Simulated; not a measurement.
# Where O_i (4-fold void) puts its levels in the gap of In2O3 (R-3c)

Wanted: the transition levels of a self-interstitial in In2O3 (R-3c), from a cell of 80 host atoms with 1 O put in.

Main program and level: unnamed code; place-levels on r2SCAN runs: charge-transition levels and formation energies with image-charge correction and potential alignment at the atomic sites; PAW set soft_1.

The experiments to compare with:

“Fabrication and performance enhancement of an In2O3/BiVO4 heterojunction for N-butanol gas sensing applications” (2024, pmc:11650617) reports for In2O3, rhombohedral (corundum-type), from the matched diffraction card and hexagonal indexing, by UV-visible absorption, Tauc-type extrapolation (hydrothermally grown microspheres, annealed at 400 C): band gap (optical gap from linear extrapolation of the absorption edge) 3.08 eV [Tauc-type extrapolation of powder absorption edge; transition type (direct or indirect) …].

Report form: the programs' logs are mostly left out.

## (1) Starting point

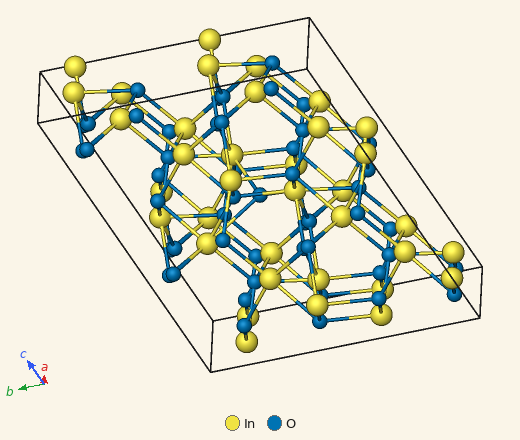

Start, viewed from a free direction; indium yellow, oxygen blue. Some periodic images of atoms are drawn too.

The cell holds 81 atoms: 32 In and 49 O. Its edges and angles: a = 11.607 Å, b = 11.607 Å, c = 11.607 Å, α = 56.7°, β = 56.7°, γ = 56.7°. It derives from In2O3 (space group R-3c). Nearest the centre at fractional (0.233, 0.310, 0.176): O81 at 0.00 Å, O9 at 1.93 Å, O5 at 1.93 Å, O6 at 1.93 Å, In3 at 1.93 Å, In1 at 2.49 Å, In24 at 2.53 Å, In12 at 2.69 Å.

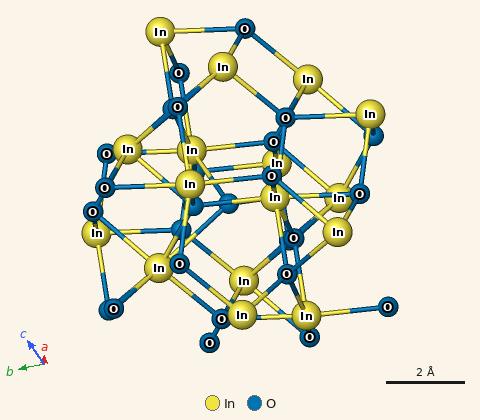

The atoms within 5 Å of the centre.

Screening for the image-charge correction: ε∞ = (5.22, 5.22, 4.98), ε0 = (12.14, 12.14, 15.15), computed on the host (DFPT, PBEsol, on the r2SCAN cell), and a cell off the functional's own equilibrium shifts the ionic part.

The cell's shortest repeat is 11.0 Å.

## (2) What was run first

Levels follow from differences of total energies between charge states, each relaxed by itself.

Each atom starts 0.05 Å or so off its site in a random direction. Forces are taken at one point at (¼, ¼, ¼). The cell holds 2 electrons more than the neutral one, with a uniform background that keeps it neutral on the whole.

The sampling was tested on the host first: at the k-points planned (1x1x1 shifted 0.25 0.25 0.25) its energy lies 0.006 eV an atom from the dense-mesh value, under the bound of 0.02 eV set for this test; that bounds the host's error, not the defect's.

One state's input; the others differ in charge, spin, start and seed, and in occupations where the table says so.

File qm2.relax/input.yaml:

```yaml
crystal:
  lattice:
    - [5.50869548, 3.18044685, 9.70899349]
    - [-5.50869548, 3.18044685, 9.70899349]
    - [0.0, -6.36089361, 9.70899352]
  atoms:
    - { symbol: In, position: [0.32146711, 0.32146711, 0.32146711] }
    - { symbol: In, position: [0.42853289, 0.42853289, 0.42853289] }
    - { symbol: In, position: [0.17853289, 0.17853289, 0.17853289] }
[... 1 atom line left out ...]
    - { symbol: O, position: [0.02329444, 0.375, 0.22670556] }
    - { symbol: O, position: [0.375, 0.22670556, 0.02329444] }
    - { symbol: O, position: [0.22670556, 0.02329444, 0.375] }
    - { symbol: O, position: [0.47670556, 0.125, 0.27329444] }
    - { symbol: O, position: [0.27329444, 0.47670556, 0.125] }
    - { symbol: O, position: [0.125, 0.27329444, 0.47670556] }
    - { symbol: In, position: [0.32146711, 0.32146711, 0.82146711] }
    - { symbol: In, position: [0.42853289, 0.42853289, 0.92853289] }
[... 1 atom line left out ...]
    - { symbol: In, position: [0.07146711, 0.07146711, 0.57146711] }
[... 5 atom lines left out ...]
    - { symbol: O, position: [0.125, 0.27329444, 0.97670556] }
[... 1 atom line left out ...]
    - { symbol: In, position: [0.42853289, 0.92853289, 0.42853289] }
[... 1 atom line left out ...]
    - { symbol: In, position: [0.07146711, 0.57146711, 0.07146711] }
[... 12 atom lines left out ...]
    - { symbol: O, position: [0.22670556, 0.52329444, 0.875] }
[... 4 atom lines left out ...]
    - { symbol: In, position: [0.92853289, 0.42853289, 0.42853289] }
[... 1 atom line left out ...]
    - { symbol: In, position: [0.57146711, 0.07146711, 0.07146711] }
[... 15 atom lines left out ...]
    - { symbol: O, position: [0.625, 0.27329444, 0.97670556] }
[... 7 atom lines left out ...]
    - { symbol: O, position: [0.97670556, 0.625, 0.27329444] }
[... 12 atom lines left out ...]
    - { symbol: O, position: [0.232823, 0.310221, 0.176441] }
  host:
    repeats: [2, 2, 2]
    atoms:
      - { symbol: In, position: [0.64293421, 0.64293421, 0.64293421] }
      - { symbol: In, position: [0.85706579, 0.85706579, 0.85706579] }
      # ... 8 more atoms of the perfect host
total_charge: -2
basis:
  ecutwfc: 500
  xc_grid: 2
hamiltonian:
  xc: r2scan
  pseudopotentials: { kind: paw, paw: { folder: soft_1 } }
kpoints:
  mp_grid: { grid: [1, 1, 1], shift: [0.25, 0.25, 0.25] }
scf:
  occupations: { method: fixed }
  max_iter: 100
output:
  forces: true
  charged_corrections:
    epsilon: [5.22, 5.22, 4.98]
    static_epsilon: [12.14, 12.14, 15.15]
    defect_position: [0.232823, 0.310221, 0.176441]
relax:
  f_tol: 0.02
  max_steps: 80
  random_displacement: { amplitude: 0.05, seed: 6131 }
checkpoint:
  write: "../qm2.relax.run"
  compress: false
  write_wavefunctions: true
  write_every: 100000
```

Launch:

```
> dft run input.yaml --threads 10 --pin off --max-ram 37683MiB --backend cuda --events-out ev --progress --plain --runs-dir out
```

The relaxed structure is kept and the sampling changed to a 2×2×2 shifted mesh.

The run of this state that the levels use, under r2SCAN:

File qm2.point/input.yaml:

```yaml
crystal:
  checkpoint: "../qm2.relax.run"
  host: checkpoint
total_charge: -2
basis:
  ecutwfc: 500
  xc_grid: 2
hamiltonian:
  xc: r2scan
  pseudopotentials: { kind: paw, paw: { folder: soft_1 } }
kpoints:
  mp_grid: { grid: [2, 2, 2], shift: [0.5, 0.5, 0.5] }
scf:
  occupations: { method: fermi_dirac, width: 0.01 }
  max_iter: 100
output:
  forces: true
  eigenvalues: true
  charged_corrections:
    epsilon: [5.22, 5.22, 4.98]
    static_epsilon: [12.14, 12.14, 15.15]
    defect_position: [0.232823, 0.310221, 0.176441]
  eigenstates: { localisation: true }
  populations: true
checkpoint:
  read: "../qm2.relax.run"
  write: "../qm2.point.run"
  compress: false
  write_wavefunctions: false
  write_every: 100000
```

Relaxations under r2SCAN at one point at (¼, ¼, ¼); times on 1 × NVIDIA H100 80GB HBM3 with 10 threads of AMD EPYC 7R13 (Zen 3), shared host:

```
charge  moment (μB)  occupations    outcome  steps  largest displacement against the far atoms (Å)  time
    −2            0        fixed  converged     15                                            1.31  20 s
    −2            2        fixed  converged     19                                            1.10  33 s
    −1            1        fixed  converged     15                                            1.10  29 s
     0            0        fixed  converged     12                                            1.39  16 s
     0            2        fixed  converged     11                                            0.65  23 s
    +1            1        fixed  converged     12                                            1.24  27 s
```

Single points under r2SCAN at a 2×2×2 shifted mesh; times on 1 × NVIDIA H100 80GB HBM3 with 10 threads of AMD EPYC 7R13 (Zen 3), shared host:

```
charge  moment (μB)  occupations    outcome   time
    −2            0  fermi-dirac  converged  7.8 s
    −2            2  fermi-dirac  converged   18 s
    −1            1  fermi-dirac  converged   17 s
     0            0  fermi-dirac  converged  7.6 s
     0            2  fermi-dirac  converged   19 s
    +1            1  fermi-dirac  converged   18 s
```

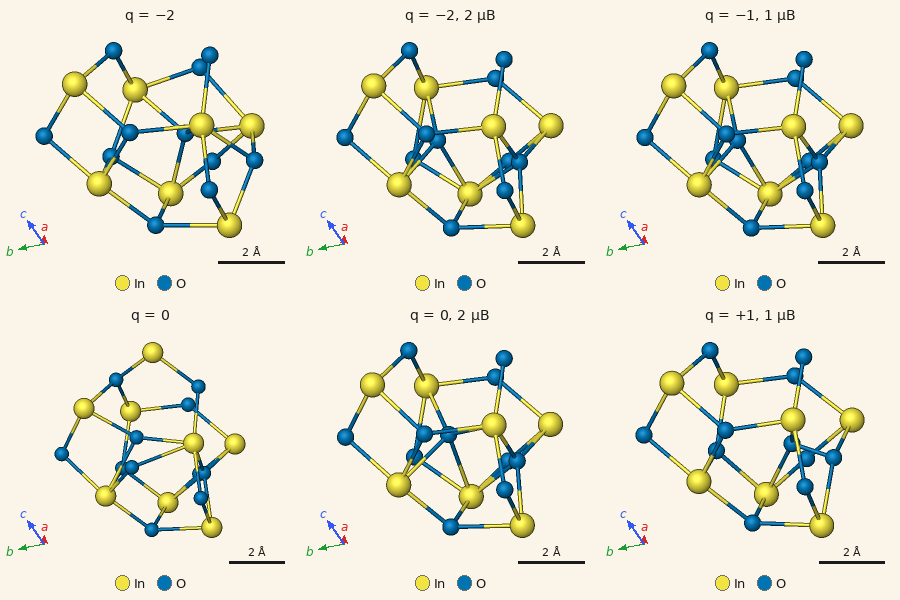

The structures near the centre after relaxation with r2SCAN, by charge.

Distances (Å) from O81 to the nearest atoms after relaxation with r2SCAN:

```
charge  moment (μB)       1.       2.       3.       4.       5.       6.
    −2            0  In 2.16  In 2.17  In 2.22  In 2.26   O 2.47   O 2.49
    −2            2   O 2.13  In 2.15  In 2.16  In 2.29   O 2.45  In 2.61
    −1            1   O 2.13  In 2.15  In 2.16  In 2.29   O 2.45  In 2.61
     0            0   O 1.51  In 2.14  In 2.21  In 2.49   O 2.54   O 2.78
     0            2   O 2.10   O 2.26  In 2.28  In 2.28   O 2.31  In 2.37
    +1            1   O 1.37  In 2.20  In 2.37   O 2.58  In 2.59   O 2.77
```

## (3) Placing the levels, r2SCAN

A charged cell interacts with its images and the background, and its potential has another zero than the host's. place-levels removes the first by a point-charge model, screened by the static dielectric constant since the ions have relaxed around the charge, and the second by comparing potentials at atoms far from the defect.

The host is a run of the defect-free crystal in the same cutoffs, grids and k-points, so that basis and sampling errors cancel in part in the differences. The host is run in a cell of 10 atoms on a matching mesh. Its band edges are searched through the zone by a band path, so the gap is smaller than, or equal to, that on the mesh. Chemical potentials are energies per atom of O (O2 molecule), run with the same functional and cutoff.

File levels.point.yaml:

```yaml
host:
  run: host.point.run
states: [qm2.point.run, qm2_M2.point.run, qm1_M1.point.run, q0.point.run, q0_M2.point.run, qp1_M1.point.run]
geometry_from:
  qm2.point.run: qm2.relax.run
  qm2_M2.point.run: qm2_M2.relax.run
  qm1_M1.point.run: qm1_M1.relax.run
  q0.point.run: q0.relax.run
  q0_M2.point.run: q0_M2.relax.run
  qp1_M1.point.run: qp1_M1.relax.run
  host.point.run: host.relax.run
chemical_potentials:
  O:
    energy: -565.989614
    dataset: <sha256 of the dataset>
epsilon: [5.22, 5.22, 4.98]
static_epsilon: [12.14, 12.14, 15.15]
vertical:
  - { from: qm2.point.run, to: qm2.point_neutral.run }
  - { from: qm2_M2.point.run, to: qm2_M2.point_neutral.run }
  - { from: qm1_M1.point.run, to: qm1_M1.point_neutral.run }
  - { from: qp1_M1.point.run, to: qp1_M1.point_neutral.run }
```

Launch:

```
> dft place-levels levels.point.yaml -- --threads 10 --pin off --max-ram 37683MiB
```

Elapsed: 0.55 s, on 10 threads of AMD EPYC 7R13 (Zen 3), shared host.

Under r2SCAN the gap is 1.80 eV, (+1/0) 0.40, (0/−1) 2.30 (outside the gap), (−1/−2) 1.87 (outside the gap) eV.

Levels between the charges placed, in eV above the valence top:

```
        gap (eV)  (+1/0)  (0/−1)  (−1/−2)
r2SCAN      1.80    0.40    2.30     1.87
```

Corrections by state:

```
charge  moment (μB)  image terms and alignment (eV)  band filling (eV)                                  ε used  over the lowest of its charge, as the program ranks them, band filling apart (eV)
    +1          1.0                           0.248                  -  principal values (12.14, 12.14, 15.15)                                                                              0.000
     0          0.0                           0.000                  -                                       -                                                                              0.000
    −1          1.0                           0.032                  -  principal values (12.14, 12.14, 15.15)                                                                              0.000
    −2          0.0                           0.294                  -  principal values (12.14, 12.14, 15.15)                                                                              0.000
     0          2.0                           0.000                  -                                       -                                                                              1.328
    −2          2.0                           0.250                  -  principal values (12.14, 12.14, 15.15)                                                                              1.468
```

The charged structures listed were also run neutral, and place-levels reads from each pair, by the potential or the spins, how wide the charge is by which they differ; that can be the carrier of either run.

```
charge  rms radius (Å)  spread where it is widest against the cell (Å)  wide from (Å)  reading
    +1             0.7                                            0.49           1.57   narrow
    −1             2.3                                            1.50           1.57   narrow
    −2             3.4                                            2.08           1.57     wide
```

The neutral runs of these pairs need not share the spin of the lowest neutral state, and very wide values only mean spread over the cell.

From the program's caveats on the states, each cut to its opening words:

- charge +1 (1 μB), −1 (1 μB): its displacements don't fall off away from the defect: farther atoms stand 0.026 Å off the host's places
- charge +1 (1 μB), −1 (1 μB), 0 (2 μB), −2 (2 μB): flagged: stability check not made
- charge 0, 0 (2 μB): its displacements don't fall off away from the defect: farther atoms stand 0.017 Å off the host's places
- charge −1 (1 μB): its alignment with the host at atomic sites is doubtful: the mean over the far sites moves by -0.0530 eV from their farther parts to their nearer, more than [...]
- charge −1 (1 μB): the far atoms show a dipole or second moment of the defect's charge, for which the correction takes or leaves out 0.141 eV: further moments aren't read, and [...]
- charge −2: it parts from the run at its places by a charge that spreads by about 2.1 Å along one vector (1.6 Å or more is wide), by its potential at epsilon [5.22, 5.22, [...]
- charge −2: its alignment with the host at atomic sites is doubtful: the mean over the far sites moves by -0.0575 eV from their farther parts to their nearer, more than [...]
- charge −2: its displacements don't fall off away from the defect: farther atoms stand 0.048 Å off the host's places
- charge 0 (2 μB): the far atoms show a dipole or second moment of the defect's charge, for which the correction takes or leaves out 0.06 eV: further moments aren't read, and the [...]
- charge −2 (2 μB): it parts from the run at its places by a charge that spreads by about 1.9 Å along one vector (1.6 Å or more is wide), by the spins about the atoms, where the [...]
- charge −2 (2 μB): its alignment with the host at atomic sites is doubtful: the mean over the far sites moves by -0.0569 eV from their farther parts to their nearer, more than [...]
- charge −2 (2 μB): the far atoms show a dipole or second moment of the defect's charge, for which the correction takes or leaves out 0.131 eV: further moments aren't read, and [...]
- charge −2 (2 μB): its displacements don't fall off away from the defect: farther atoms stand 0.025 Å off the host's places
- charge −2 (2 μB): its moments are held at its close (magnetization.spin_locking), by a field of 0.508 eV a Bohr magneton, and its energy and levels are of the state that this [...]

The host's formation energy from the elements is -1.822 eV per atom; it sets how far the chemical potentials can move.

Limit set by the element alone; other compounds of these elements are not counted. Chemical potentials from the elements' reference states: In 0.00 eV, O -3.04 eV. Formation energies (In-rich), with the Fermi level at the valence top and at the conduction bottom (gap 1.80 eV):

```
charge  at valence top (eV)  at conduction bottom (eV)  correction included (eV)
    +1                 4.47                       6.27                      0.25
     0                 4.87                       4.87                      0.00
    −1                 7.17                       5.37                      0.03
    −2                 9.04                       5.43                      0.29
```

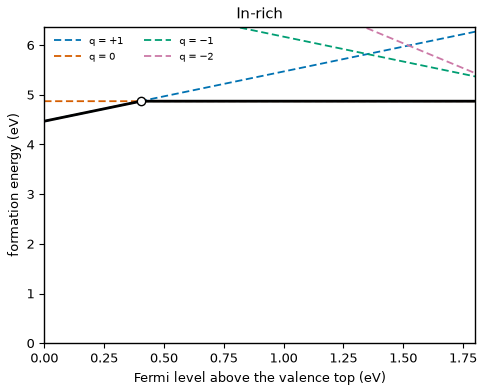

Formation energy against Fermi level; the thick line follows the lowest charge state and circles mark the transition levels.

(Part 1 of 2 ends here.)

[Logs are printed without paths, hosts, clocks, repeated set-up lines and the standing remarks that a program may print on its own settings, such as how far it seeks lower states.]

[Hosts, paths, dates, database ids (printed as entryN), source tags and the programs' standing remarks are cut or masked in the printed files.]

[Where a table of states has a column of steps, it counts the stored structures, which are thinned; the runs took as many ionic steps or more.]

[A defect's name tells the site on which it was built; relaxed atoms can leave that site.]

[For some hosts the program warned that the k-mesh of the response run may be too coarse for force constants and the static dielectric constant; such warnings are not shown here.]
